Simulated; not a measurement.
# Bands by layer and vacuum level of trilayer T-GeI2, part 2 of 3

Wanted: the bands by layer, the work function or ionisation potential, and valence spectra of trilayer T-GeI2.

DFT, PBEsol, plane-wave PAW, default files, scalar-relativistic (the session's first sound run).

So far, gap on the k-mesh (eV): step 2 (relaxing the atoms) 1.86.

**3. Bands by layer**

This is the main run. States are solved along the surface zone's path and weighed by where they lie along the normal, since photoemission sees the top layers.

input.yaml reads:

```yaml
crystal:
  lattice:
    - [4.1300000002, 0.0, 0.0]
    - [-2.0650000001, 3.5766849178, 0.0]
    - [0.0, 0.0, 31.975]
  atoms:
    - { symbol: I, position: [0.3333333333, 0.6666666667, 0.76009024] }
    - { symbol: Ge, position: [0.0, 0.0, 0.7055302066] }
    - { symbol: I, position: [0.6666666667, 0.3333333333, 0.6509871462] }
    - { symbol: I, position: [0.3333333333, 0.6666666667, 0.5543682757] }
    - { symbol: Ge, position: [0.0, 0.0, 0.5] }
    - { symbol: I, position: [0.6666666667, 0.3333333333, 0.4456317243] }
    - { symbol: I, position: [0.3333333333, 0.6666666667, 0.3490128538] }
    - { symbol: Ge, position: [0.0, 0.0, 0.2944697934] }
    - { symbol: I, position: [0.6666666667, 0.3333333333, 0.23990976] }
kpoints:
  mp_grid: { grid: [6, 6, 1] }
scf:
  occupations: { method: fermi_dirac, width: 0.02 }
  n_extra_bands: 16
hamiltonian:
  xc: pbesol
  pseudopotentials: { kind: paw }
output:
  forces: true
  write_potential: true
  volumetric_format: []
  efg: { contact_densities: true }
  dos:
    projected: true
    de: 0.05
    e_range: [-30, 12]
    method: { smearing: { sigma: 0.12, scheme: gaussian } }
  eigenstates:
    kpoints:
      - [0.33333333, 0.33333333, 0.0]
      - [0.31666667, 0.31666667, 0.0]
      - [0.3, 0.3, 0.0]
      - [0.28333333, 0.28333333, 0.0]
      - [0.26666667, 0.26666667, 0.0]
      - [0.25, 0.25, 0.0]
      # [... 40 more points ...]
      - [0.36666667, 0.26666667, 0.0]
      - [0.35, 0.3, 0.0]
    e_range: [-8.0, 6.0]
    unfold:
      supercell_matrix: [[1, 0, 0], [0, 1, 0], [0, 0, 1]]
      layers:
        axis: 3
        edges: [0.114813, 0.321741, 0.418168, 0.581832, 0.678258, 0.885187]
```

Command:

```
$ dft run input.yaml --threads 4 --pin off --max-ram 12288MiB --backend cpu --events-out ev --progress --plain --runs-dir out
```

Numbers of over 12 decimals in the logs are rounded to 6 here.

The program printed:

```text
[...]
I: output.efg is read without spin–orbit coupling, which moves field gradients at and beside such atoms by some per cent and up to a factor of two; PAW files take it under magnetization.noncollinear and magnetization.spin_orbit
[...]
Crystal: 9 atoms, lattice volume = 472.325 Å³
Basis set: ecut = 420 eV, 9107 PW (Γ), exchange–correlation on 60×60×432 points (8 copies of the dense FFT grid, shifted against one another)
Bands: 88, of which v1, the nominal top of the filled ones, is band 72 counted from 1 (71 counted from 0)
Symmetry: 12 space group operations
[...]
k-points: 7 of 36
[...]
SCF iter   1: F=—  HF=-57357.125528 eV  |F-HF|=—  |Δ(HF+E_count)|=         —  Δρ=1.36e-3  dr2=2.12e-2  ethr=1.77e-3  ⟨swp⟩=8.9  Hψ=2720  notcnv=0  defer=7
[...]
SCF iter   8: F=-57357.117682 eV  HF=-57357.117681 eV  |F-HF|=1.89e-7  |Δ(HF+E_count)|=   1.32e-6  Δρ=3.43e-6  dr2=6.62e-8  ethr=6.94e-11  ⟨swp⟩=19.9  Hψ=5348  notcnv=0
SCF 1 converged in 8 iterations: F = -57357.117682 eV  dr2 = 6.62e-8
[...]
NSCF: frozen V_eff on 48 k-points
WARN: The output density's exchange-correlation potential varies sharply where the density is thin. Do not read a vacuum level from v_tot or v_xc, or from such a field of the output density. On a cell that repeats whose density bears no net charge and no dipole along the vacuum's axis use v_es (v_loc + v_h of the components); under efield.dipole_correction with no amplitude use v_es + v_field, which holds any externa [...]
SCF converged after 8 iterations
Free energy (F): -57357.117682 eV
[...]
Internal energy: -57357.117682 eV  (E = F + TS)
E sigma→0 (E₀):  -57357.117682 eV
Fermi energy:    3.142348 eV
[...]
--- Forces (eV/Å), atoms counted from 1 ---
  atom   1  I      0.00000000     0.00000000     0.07278495
  atom   2  Ge    -0.00000000    -0.00000000     0.03752693
  atom   3  I     -0.00000000    -0.00000000     0.02942778
  atom   4  I      0.00000000     0.00000000    -0.00795681
  atom   5  Ge     0.00000000     0.00000000     0.00000000
  atom   6  I      0.00000000    -0.00000000     0.00795681
  atom   7  I      0.00000000     0.00000000    -0.02942778
  atom   8  Ge     0.00000000     0.00000000    -0.03752693
  atom   9  I     -0.00000000    -0.00000000    -0.07278495
  max |Σ_I F_I| component: 1.39e-17 eV/Å
--- PAW observables at the nuclei: V_zz in 10²¹ V/m², potentials from the cell's mean, atoms counted from 1 ---
  atom   1  I  V_zz =    +2.568772   η = 0.0000   by run symmetry: allowed
            electrostatic potential = -8882.780425 V   contact ρ = 1601692.368255 e/Å³
  atom   2  Ge V_zz =    +0.308675   η = 0.0000   by run symmetry: allowed
            electrostatic potential = -4315.069870 V   contact ρ = 209914.915127 e/Å³
  atom   3  I  V_zz =    +3.417557   η = 0.0000   by run symmetry: allowed
            electrostatic potential = -8882.739753 V   contact ρ = 1601696.015027 e/Å³
  atom   4  I  V_zz =    +3.010537   η = 0.0000   by run symmetry: allowed
            electrostatic potential = -8882.733896 V   contact ρ = 1601696.207834 e/Å³
  atom   5  Ge V_zz =    +0.385107   η = 0.0000   by run symmetry: allowed
            electrostatic potential = -4315.082655 V   contact ρ = 209914.537219 e/Å³
  atom   6  I  V_zz =    +3.010537   η = 0.0000   by run symmetry: allowed
            electrostatic potential = -8882.733896 V   contact ρ = 1601696.207834 e/Å³
  atom   7  I  V_zz =    +3.417557   η = 0.0000   by run symmetry: allowed
            electrostatic potential = -8882.739753 V   contact ρ = 1601696.015027 e/Å³
  atom   8  Ge V_zz =    +0.308675   η = 0.0000   by run symmetry: allowed
            electrostatic potential = -4315.069870 V   contact ρ = 209914.915127 e/Å³
  atom   9  I  V_zz =    +2.568772   η = 0.0000   by run symmetry: allowed
            electrostatic potential = -8882.780425 V   contact ρ = 1601692.368255 e/Å³
--- Band table (eV; the first three rows and the last of 7) ---
  k-point 0: bands = [... 68 lower, 1.1540, 1.1540, 1.7850, 2.1913, 4.0554, 4.1701, 4.2986, 4.6183, ... 12 higher]
  k-point 1: bands = [... 68 lower, 1.2410, 1.8806, 2.0347, 2.1903, 4.3913, 4.5932, 4.8466, 4.9398, ... 12 higher]
  k-point 2: bands = [... 68 lower, 1.0780, 1.0876, 1.4001, 1.6382, 4.6655, 4.9000, 5.1709, 5.2721, ... 12 higher]
  k-point 6: bands = [... 68 lower, 0.7625, 1.2051, 1.5711, 1.9186, 5.0884, 5.0884, 5.5779, 5.5779, ... 12 higher]
```

It took 38 s on 4 threads of Arm Neoverse V1, shared host; peak memory 1.7 GiB.

This step gave:

| Property | Result |
| --- | --- |
| free energy | -57357.1177 eV |
| Fermi energy | 3.142 eV |
| zero of energy | valence-band maximum |
| share of occupied states in no projected shell | 0.0037 of the occupied states in the window |
| ionisation potential, upper face | 5.480 eV |
| ionisation potential, lower face | 5.480 eV |
| gap on the path | 1.84 eV |

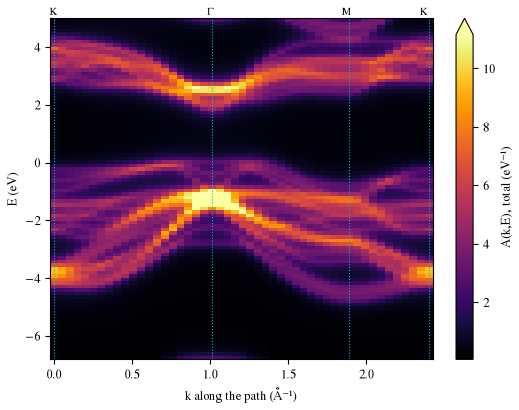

A(k,E), total over k along the path and E. Zero: valence-band maximum.

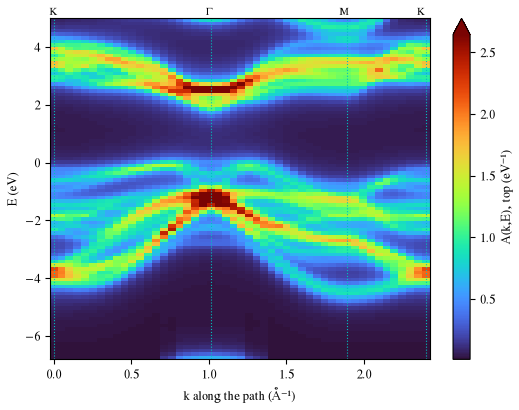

A(k,E), top over k along the path and E. Zero: valence-band maximum.

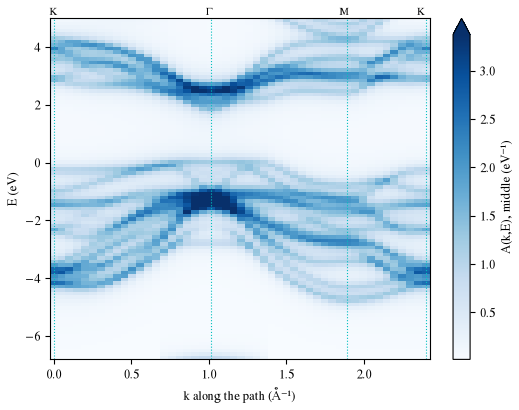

A(k,E), middle over k along the path and E. Zero: valence-band maximum.

Peaks of A(k,E) at the labelled points: for each region the eleven nearest the zero at most, each over 6 % of that point's highest, and the highest may be left out; weight and spread sum the levels within three half widths or 0.3 eV, so near peaks share levels. Peaks of the spectral function, the first 40 of 86 rows:

| point | weight on | E (eV) | A (1/eV) | weight near the peak | rms spread of levels (eV) |
| --- | --- | --- | --- | --- | --- |
| K | total | -3.73 | 9.825 | 7 | 0.15 |
| K | total | -2.33 | 5.008 | 2 | 0 |
| K | total | -1.85 | 5.334 | 4 | 0.213 |
| K | total | -1.43 | 5.244 | 5 | 0.324 |
| K | total | -0.99 | 3.206 | 4 | 0.338 |
| K | total | -0.63 | 3.061 | 3 | 0.291 |
| K | total | -0.29 | 2.752 | 2 | 0.174 |
| K | total | 2.91 | 4.899 | 2 | 0 |
| K | total | 3.41 | 6.077 | 3 | 0.085 |
| K | total | 3.93 | 7.452 | 5 | 0.219 |
| K | top | -3.91 | 2.088 | 1.869 | 0.193 |
| K | top | -3.71 | 2.24 | 1.65 | 0.151 |
| K | top | -2.33 | 0.954 | 0.363 | 0 |
| K | top | -1.85 | 1.407 | 0.869 | 0.202 |
| K | top | -1.43 | 0.858 | 1.021 | 0.318 |
| K | top | -0.99 | 0.551 | 0.74 | 0.361 |
| K | top | -0.63 | 0.783 | 0.603 | 0.255 |
| K | top | -0.29 | 0.489 | 0.452 | 0.165 |
| K | top | 2.91 | 1.063 | 0.409 | 0 |
| K | top | 3.39 | 1.918 | 0.911 | 0.071 |
| K | top | 3.93 | 1.73 | 1.033 | 0.197 |
| K | middle | -4.17 | 2.596 | 1.607 | 0.161 |
| K | middle | -3.75 | 2.837 | 2.765 | 0.251 |
| K | middle | -2.33 | 1.703 | 0.736 | 0 |
| K | middle | -1.43 | 1.922 | 1.325 | 0.246 |
| K | middle | -0.99 | 1.196 | 1.261 | 0.22 |
| K | middle | -0.27 | 1.044 | 0.458 | 0.059 |
| K | middle | 2.89 | 1.72 | 0.757 | 0 |
| K | middle | 3.57 | 1.341 | 1.406 | 0.188 |
| K | middle | 3.93 | 2.329 | 1.808 | 0.24 |
| K | middle | 4.23 | 1.428 | 1.396 | 0.152 |
| Γ | total | -2.77 | 2.627 | 1 | 0 |
| Γ | total | -2.25 | 3.05 | 1 | 0 |
| Γ | total | -1.35 | 16.07 | 14 | 0.171 |
| Γ | total | -1.13 | 16.44 | 14 | 0.171 |
| Γ | total | -0.41 | 3.485 | 2 | 0.203 |
| Γ | total | -0.01 | 2.936 | 2 | 0.203 |
| Γ | total | 2.01 | 5.776 | 5 | 0.231 |
| Γ | total | 2.53 | 10.77 | 7 | 0.165 |
| Γ | top | -2.77 | 0.358 | 0.116 | 0 |

The DOS has structure finer than the step of the table below, so its rows give means over 2.5 eV, whole bins alone (the curve runs from -26.2 to 5.98 eV). Peaks (eV: height): total -24.32: 133, -12.12: 20.0; I 5p -3.12: 7.99, -2.42: 8.70, -1.82: 13.6, -1.42: 12.1; I 5s -12.12: 18.8; Ge 4p -12.32: 1.43, -3.12: 2.46, 3.08: 8.71, 4.18: 2.73; Ge 4s -7.82: 8.09, -7.42: 4.14, -0.62: 1.56.

Table of DOS by E, zero at the valence-band maximum; means over each step; values in states/eV/cell:

| E (eV) | total | I 5p | I 5s | Ge 4p | Ge 4s | Ge 3d |
| --- | --- | --- | --- | --- | --- | --- |
| -15.0 | 0 | 0 | 0 | 0 | 0 | 0 |
| -12.5 | 4.80 | 0.0469 | 4.27 | 0.312 | 0.170 | 0.00107 |
| -10.0 | 0 | 0 | 0 | 0 | 0 | 0 |
| -7.5 | 2.40 | 0.554 | 0.209 | 4.3e-4 | 1.63 | 0 |
| -5.0 | 1.80 | 1.21 | 0.0279 | 0.548 | 0.00392 | 0 |
| -2.5 | 9.25 | 7.57 | 0.0891 | 1.41 | 0.110 | 0.00150 |
| 0.0 | 3.35 | 2.78 | 0.00806 | 0.0613 | 0.462 | 4.5e-4 |
| 2.5 | 6.23 | 1.70 | 0.163 | 3.91 | 0.00557 | 0 |

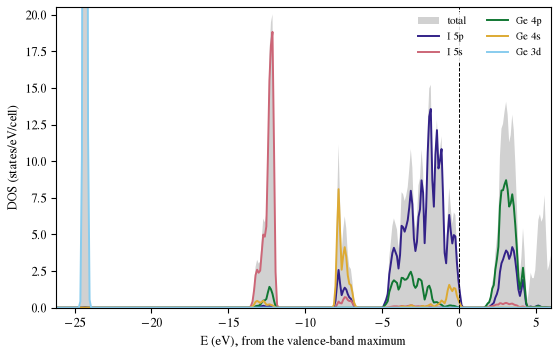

DOS, plotted against E. The peaks of deep states run off the scale.

Simulated valence spectra by photon energy, shown to 13 eV, since a deeper line would dwarf them at some energies; the 100 % can be that line's tail at the edge; this run's widths, added to any smearing of the DOS itself: Gaussian 0.1 eV, Lorentzian 0.05 eV plus 0.08 an eV of depth. The intensity by binding energy, zero at the valence-band maximum; values in % of the maximum within 13 eV:

| binding energy (eV) | 21.2 eV | 100 eV | 1486.7 eV | 8047.8 eV | 9251.7 eV |
| --- | --- | --- | --- | --- | --- |
| 0 | 17.7 | 14.8 | 23.2 | 20.0 | 18.5 |
| 2 | 90.4 | 38.5 | 90.5 | 70.0 | 63.8 |
| 4 | 33.5 | 17.3 | 37.2 | 27.8 | 25.4 |
| 6 | 1.81 | 7.43 | 5.00 | 4.77 | 4.57 |
| 8 | 5.81 | 37.1 | 27.5 | 29.5 | 28.4 |
| 10 | 0.405 | 11.4 | 5.93 | 7.11 | 7.04 |
| 12 | - | 87.0 | 58.9 | 85.1 | 85.1 |

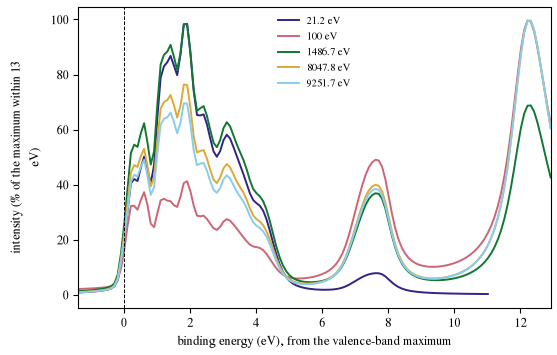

Intensity, plotted against binding energy.

Maxima picked by a test of local sharpness, so broad peaks and shoulders can be missing; peaks within 0.45 eV of a curve's cut are left out. Valence peaks, by row, the first 40 of 47 rows:

| photon energy (eV) | binding energy (eV) | height (% of the maximum within 13 eV) | main shell | its share (%) |
| --- | --- | --- | --- | --- |
| 21.2 | 7.649 | 7.852 | I 5p | 99.3 |
| 21.2 | 3.149 | 58.16 | I 5p | 89.5 |
| 21.2 | 2.399 | 65.97 | I 5p | 93.06 |
| 21.2 | 1.849 | 100 | I 5p | 96.66 |
| 21.2 | 1.449 | 86.81 | I 5p | 98.38 |
| 21.2 | 0.5989 | 50.23 | I 5p | 98.9 |
| 21.2 | 0.2989 | 42.52 | I 5p | 98.96 |
| 100 | 24.3 | 949.7 | Ge 3d | 99.97 |
| 100 | 12.25 | 100 | I 5s | 90.04 |
| 100 | 7.649 | 49.13 | Ge 4s | 75.56 |
| 100 | 3.149 | 27.5 | I 5p | 60.57 |
| 100 | 2.399 | 28.85 | I 5p | 69.94 |
| 100 | 1.899 | 41.7 | I 5p | 79.15 |
| 100 | 1.399 | 34.13 | I 5p | 79.32 |
| 100 | 1.199 | 35.1 | I 5p | 75.2 |
| 100 | 0.5989 | 37.43 | Ge 4s | 49.97 |
| 100 | 0.2489 | 33.22 | Ge 4s | 52.45 |
| 1487 | 24.3 | 156.6 | Ge 3d | 99.85 |
| 1487 | 12.3 | 69.07 | I 5s | 93.18 |
| 1487 | 7.649 | 36.94 | Ge 4s | 65.34 |
| 1487 | 3.149 | 62.72 | I 5p | 83.01 |
| 1487 | 2.399 | 68.95 | I 5p | 88.07 |
| 1487 | 1.899 | 100 | I 5p | 92.28 |
| 1487 | 1.449 | 90.8 | I 5p | 94.91 |
| 1487 | 1.199 | 87.18 | I 5p | 93.73 |
| 1487 | 0.5989 | 62.64 | I 5p | 78.77 |
| 1487 | 0.2989 | 54.96 | I 5p | 77.04 |
| 8048 | 24.3 | 6.962 | Ge 3d | 95.66 |
| 8048 | 12.3 | 100 | I 5s | 97.37 |
| 8048 | 7.649 | 39.98 | Ge 4s | 67.86 |
| 8048 | 3.149 | 47.52 | I 5p | 87.35 |
| 8048 | 2.399 | 52.96 | I 5p | 91.12 |
| 8048 | 1.849 | 77.62 | I 5p | 93.69 |
| 8048 | 1.399 | 72.55 | I 5p | 94.8 |
| 8048 | 1.199 | 70.14 | I 5p | 92.85 |
| 8048 | 0.5989 | 53.42 | I 5p | 73.46 |
| 8048 | 0.2989 | 47.43 | I 5p | 71.36 |
| 9252 | 24.3 | 5.127 | Ge 3d | 94.17 |
| 9252 | 12.3 | 100 | I 5s | 97.55 |
| 9252 | 7.649 | 38.5 | Ge 4s | 68.09 |

From the valence-band maximum. Table of planar mean, electrostatic potential by z:

| z (Å) | planar mean, electrostatic potential (eV) |
| --- | --- |
| 0.0 | 5.48 |
| 2.5 | 5.48 |
| 5.0 | 5.46 |
| 7.5 | -0.893 |
| 10.0 | -2.23 |
| 12.5 | 4.19 |
| 15.0 | -1.93 |
| 17.5 | -1.42 |
| 20.0 | 0.888 |
| 22.5 | -4.35 |
| 25.0 | -0.0122 |
| 27.5 | 5.48 |
| 30.0 | 5.48 |

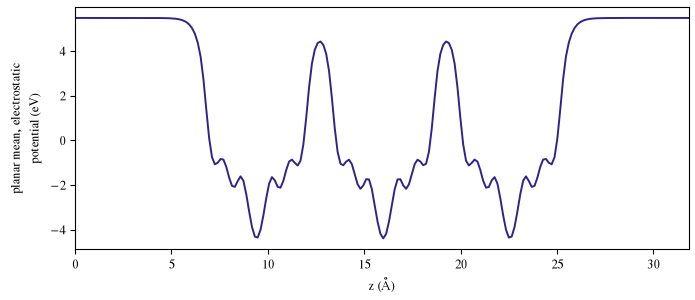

Planar mean, electrostatic potential, plotted against z.

The intensity has structure finer than the step of the table below, so its rows give means over 2.5 eV, whole bins alone (the curve runs from -26.2 to 1.38 eV). Peaks (eV: height): Ge K-beta valence -3.22: 100.0; Ge K-beta valence, E along x -3.12: 100; Ge K-beta valence, E along y -3.12: 100; Ge K-beta valence, E along z -3.22: 99.9; Ge L3-N1 -7.62: 99.9, -0.52: 40.7.

Shapes are the site's partial DOS without matrix elements, which overweights lines from ligand s bands. The intensity by emission energy less the core level's binding energy, zero at the valence-band maximum; means over each step; values in % of the unpolarised maximum:

| emission energy less the core level's binding energy (eV) | Ge K-beta valence | Ge K-beta valence, E along x | Ge K-beta valence, E along y | Ge K-beta valence, E along z | Ge L3-N1 |
| --- | --- | --- | --- | --- | --- |
| -22.5 | 0.840 | 0.838 | 0.838 | 0.843 | 0.418 |
| -20.0 | 1.27 | 1.27 | 1.27 | 1.27 | 0.637 |
| -17.5 | 2.28 | 2.29 | 2.29 | 2.27 | 1.14 |
| -15.0 | 6.13 | 6.22 | 6.22 | 5.97 | 3.45 |
| -12.5 | 15.5 | 15.3 | 15.3 | 16.1 | 9.53 |
| -10.0 | 9.42 | 9.12 | 9.12 | 10.00 | 16.3 |
| -7.5 | 12.4 | 12.2 | 12.2 | 12.9 | 73.3 |
| -5.0 | 53.3 | 52.2 | 52.2 | 55.4 | 14.4 |
| -2.5 | 84.4 | 85.3 | 85.3 | 82.5 | 13.1 |
| 0.0 | 24.9 | 26.1 | 26.1 | 22.6 | 25.4 |

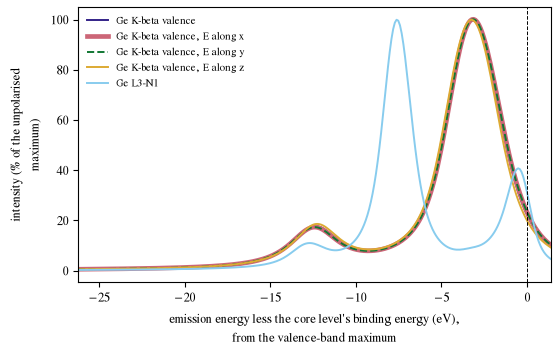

Intensity, plotted against emission energy less the core level's binding energy.

Window up to 6.0 eV. Shell moments, by row:

| element | shell | occupied states an atom | centre of occupied part (eV) | rms width of occupied part (eV) | centre up to the window's top (eV) | rms width up to the window's top (eV) |
| --- | --- | --- | --- | --- | --- | --- |
| I | 5s | 1.918 | -11.9 | 1.875 | -11.33 | 3.402 |
| I | 5p | 5.069 | -2.425 | 1.738 | -1.586 | 2.596 |
| Ge | 4s | 1.979 | -6.328 | 3.401 | -6.296 | 3.442 |
| Ge | 4p | 1.943 | -4.355 | 3.287 | 0.5938 | 4.082 |
| Ge | 3d | 10 | -24.32 | 0.3284 | -24.32 | 0.3325 |

Shapes are the site's partial DOS without matrix elements, which overweights lines from ligand s bands. Emission peaks, by row:

| line | energy (eV) | height (%) |
| --- | --- | --- |
| Ge K-beta valence | -12.35 | 17.72 |
| Ge K-beta valence | -3.199 | 100 |
| Ge K-beta valence, E along x | -12.4 | 17.32 |
| Ge K-beta valence, E along x | -3.149 | 100.1 |
| Ge K-beta valence, E along y | -12.4 | 17.32 |
| Ge K-beta valence, E along y | -3.149 | 100.1 |
| Ge K-beta valence, E along z | -12.25 | 18.59 |
| Ge K-beta valence, E along z | -3.249 | 99.9 |
| Ge L3-N1 | -12.7 | 10.97 |
| Ge L3-N1 | -7.599 | 100 |
| Ge L3-N1 | -0.4989 | 40.75 |

Recipe: projected DOS times atomic cross section and asymmetry factor (linear light, 0° from the polarisation), occupied states only, Fermi edge at 300 K, a Lorentzian width of 0.05 eV growing by 0.08 eV per eV of binding energy, and a resolution of 0.1 eV. Each atom is damped by exp[−depth/(λ cos θ)], θ = 60° from the normal, λ from the universal curve. Curves are cut 10 eV under the photon energy, above any shell that the free atom's threshold puts out of reach, or at the lower edge of the window: 11.1 eV at 21.2 eV, 26.2 eV at 100 eV, 26.2 eV at 1486.7 eV, 26.2 eV at 8047.8 eV and 26.2 eV at 9251.7 eV. Matrix elements of the solid and inelastic losses aren't modelled, nor non-dipole terms, which matter above 3 keV.

How the area divides among the shells (%):

| shell | 21.2 eV | 100 eV | 1486.7 eV | 8047.8 eV | 9251.7 eV |
| --- | --- | --- | --- | --- | --- |
| I 5s | 0.0 | 6.0 | 14.7 | 41.2 | 43.6 |
| I 5p | 94.3 | 2.7 | 28.1 | 41.5 | 39.8 |
| Ge 4s | 0.0 | 2.7 | 5.9 | 12.2 | 12.5 |
| Ge 4p | 5.7 | 0.4 | 2.4 | 1.3 | 1.1 |
| Ge 3d | 0.0 | 88.2 | 49.0 | 3.9 | 3.0 |

Cross sections used, in Mb an electron:

| shell | 21.2 eV | 100 eV | 1486.7 eV | 8047.8 eV | 9251.7 eV |
| --- | --- | --- | --- | --- | --- |
| I 5s | - | 0.046 | 9.6e-4 | 3.8e-5 | 2.8e-5 |
| I 5p | 1.9 | 0.024 | 7.5e-4 | 1.8e-5 | 1.2e-5 |
| Ge 4s | 0.0022 | 0.047 | 7.4e-4 | 2.2e-5 | 1.6e-5 |
| Ge 4p | 0.73 | 0.016 | 3.6e-4 | 3.5e-6 | 2.3e-6 |
| Ge 3d | - | 0.77 | 0.0019 | 3.0e-6 | 1.7e-6 |

Regions along c: top from 21.7 to 28.3 Å, middle from 13.4 to 18.6 Å.

States with weight above 0.08 nearest the zero at K of the zone, within the window kept, -7.0 to 4.9 eV (levels that the program groups as degenerate share a row):

| E (eV) | weight, total | weight, top | weight, middle |
| --- | --- | --- | --- |
| -3.50 | 1.00 | 0.18 | 0.41 |
| -2.33 | 2.00 | 0.36 | 0.74 |
| -1.85 | 2.00 | 0.58 | 0.08 |
| -1.43 | 2.00 | 0.29 | 0.81 |
| -0.99 | 1.00 | 0.15 | 0.44 |
| -0.62 | 1.00 | 0.29 | 0.01 |
| -0.27 | 1.00 | 0.16 | 0.45 |
| 2.90 | 2.00 | 0.41 | 0.76 |
| 3.39 | 2.00 | 0.74 | 0.06 |
| 3.57 | 1.00 | 0.17 | 0.41 |

States with weight above 0.08 nearest the zero at Γ of the zone, within the window kept, -7.0 to 4.9 eV (levels that the program groups as degenerate share a row):

| E (eV) | weight, total | weight, top | weight, middle |
| --- | --- | --- | --- |
| -1.55 | 1.00 | 0.29 | 0.24 |
| -1.45 | 2.00 | 0.11 | 1.24 |
| -1.39 | 2.00 | 0.39 | 0.22 |
| -1.31 | 2.00 | 0.48 | 0.58 |
| -1.18 | 2.00 | 0.49 | 0.90 |
| -1.09 | 2.00 | 0.58 | 0.09 |
| -1.05 | 1.00 | 0.29 | 0.24 |
| -1.04 | 2.00 | 0.29 | 0.77 |
| -0.41 | 1.00 | 0.26 | 0.16 |
| 0.00 | 1.00 | 0.13 | 0.47 |

States with weight above 0.08 nearest the zero at M of the zone, within the window kept, -7.0 to 4.9 eV (levels that the program groups as degenerate share a row):

| E (eV) | weight, total | weight, top | weight, middle |
| --- | --- | --- | --- |
| -2.34 | 1.00 | 0.16 | 0.40 |
| -1.88 | 1.00 | 0.29 | 0.03 |
| -1.79 | 1.00 | 0.22 | 0.32 |
| -1.59 | 1.00 | 0.15 | 0.49 |
| -1.38 | 1.00 | 0.27 | 0.01 |
| -1.34 | 1.00 | 0.16 | 0.43 |
| -1.22 | 1.00 | 0.14 | 0.43 |
| -1.20 | 1.00 | 0.30 | 0.06 |
| -0.78 | 1.00 | 0.15 | 0.44 |
| 2.42 | 1.00 | 0.19 | 0.42 |

The largest force component on a free atom is 0.073 eV/Å. The relaxation held a dispersion term that this run leaves out, so the two needn't agree; the term doesn't enter the levels.

[end of part 2 of 3]

[Logs are printed without paths, hosts, clocks, repeated set-up lines and the standing remarks that a program may print on its own settings, such as how far it seeks lower states.]

[Hosts, paths, dates, database ids (printed as entryN), source tags and the programs' standing remarks are cut or masked in the printed files.]

[Maps of the electrostatic potential energy from the program leave out the sawtooth potential of an applied field or a dipole correction, so their vacuum need not be flat; work functions include it.]
